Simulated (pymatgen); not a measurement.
# SrNiO₂ seen with X-rays and with neutrons

SrNiO₂ in the orthorhombic space group Cmcm; a = 3.581 Å, b = 16.362 Å and c = 3.915 Å. The two patterns below are simulations from the same structure, for X-rays of 0.1173 Å and neutrons of 1.494 Å (without magnetic scattering). The axis Q = 4π sin θ/λ doesn’t depend on the wavelength, so lines of the same planes stand at the same place.

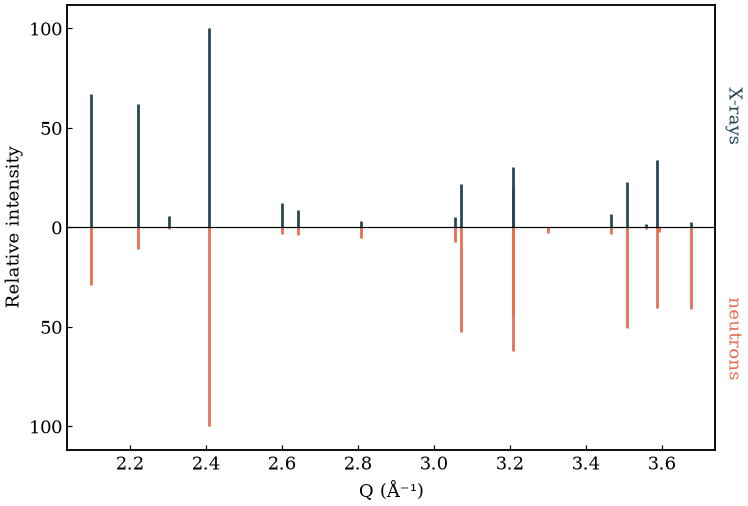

(111), at d = 2.609 Å, is the strongest line with both in the range shown. (112) goes from 3 % with X-rays to 41 % with neutrons. (041) goes from 62 % with X-rays to 11 % with neutrons. X-rays scatter from electrons, so Sr with 38 of them outweighs O with 8, and the atoms' scattering falls off towards high Q. Neutrons scatter from nuclei, without such a fall-off, and with scattering lengths that have nothing to do with the number of electrons: 7.0 fm for Sr, 10.3 fm for Ni and 5.8 fm for O. The X-ray pattern was computed with B factors of 0.6 to 1.1 Å², the neutron pattern with B factors of 1.1 to 2.4 Å². Both patterns are scaled to their strongest line in the range shown; lines under about 0.5 % are missing.

What the underlying runs cost (pymatgen, SrNiO2), all on 1 thread of Arm Neoverse V2, shared host:

| run | wall time |
| --- | --- |
| X-ray powder pattern | 1.1 s |
| neutron powder pattern | 1.1 s |
